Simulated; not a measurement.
# Which axis? Three views of Lu

Lu (space group P6₃/mmc, No. 194), a = 3.509 Å and c = 5.459 Å. Cell and atoms were relaxed with PBE.

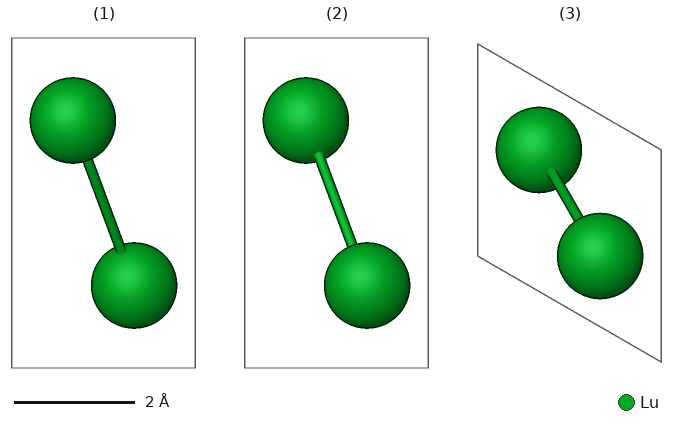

**Which panel looks down c?** Panel (3). Down c the outline of a hexagonal cell is a rhombus with angles of 60° and 120°, 3.51 Å on a side. The other two show rectangles of 3.04 by 5.46 Å, since a and b make an angle of 120° and so one of them is seen foreshortened.

The run (cell relaxation, PBE, Lu, 2 atoms, k-mesh 13×13×7, cutoff 420 eV) took 25 s on 2 threads of Arm Neoverse V2, shared host.
